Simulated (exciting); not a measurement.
# X-ray absorption near the N K edge of LaN from the Bethe–Salpeter equation

LaN, hexagonal, space group P6₃mc (No. 186); a = 4.136 Å and c = 5.923 Å. The absorbing N atom has four La at 2.44 to 2.46 Å as nearest neighbours. The N K edge comes from the Bethe–Salpeter equation on LDA bands in exciting, an all-electron program, with 55 empty bands on 4 × 4 × 2 k-points and a Lorentzian half width of 0.45 eV. The curves differ in how much of the interaction between the excited electron and the core hole they keep.

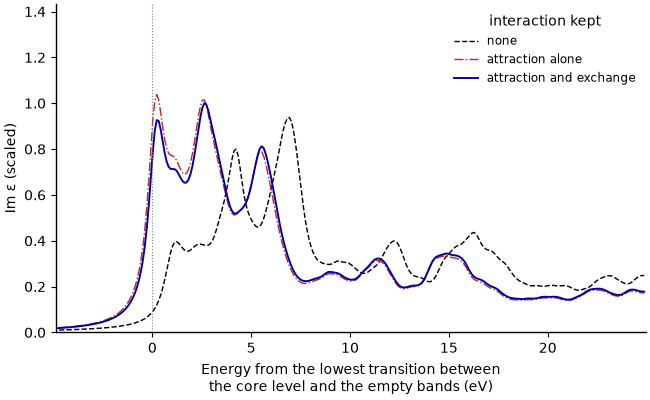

In the range drawn the curve without any interaction is highest at 6.9 eV, the one with the full interaction at 2.7 eV. Of the absorption drawn, the part below 3 eV rises from 12 to 31 %: the attraction between the electron and the hole moves weight down. The first bright line lies 0.1 eV above the plot's zero but 0.5 eV below the lowest transition that this mesh of k-points holds: the core hole attracts the electron, but whether it binds it this run doesn't tell. On 32 k-points such energies aren't converged. The exchange part pushes the other way: without it the part below 3 eV would be 34 %. With 32 k-points the small features at higher energy aren't all real. The computed onset is no measured edge energy, so only energy differences are shown. This is not the usual form of LaN, which has the space group Fm3̄m.

Measured cost of this study's runs, whether or not they are used above (exciting, LDA, LAPW, LaN, 4 atoms), on shared hosts:

| run | k-mesh | empty bands | hardware | runs | wall time |
| --- | --- | --- | --- | --- | --- |
| SCF | 4×4×3 | – | 4 MPI ranks of Arm Neoverse V1 | 2 | 34 to 42 s each |
| core-level BSE | 4×4×2 | 55 | 4 MPI ranks of Arm Neoverse V1 | 1 | 14 min |
| independent-particle core spectrum, from stored matrix elements | 4×4×2 | 55 | 4 threads of Arm Neoverse V1 | 1 | 3 s |
| core-level BSE without exchange, from stored matrix elements | 4×4×2 | 55 | 4 threads of Arm Neoverse V1 | 1 | 26 s |

Each time is that of one step. Some steps read the files of earlier runs, which need not all be listed here.
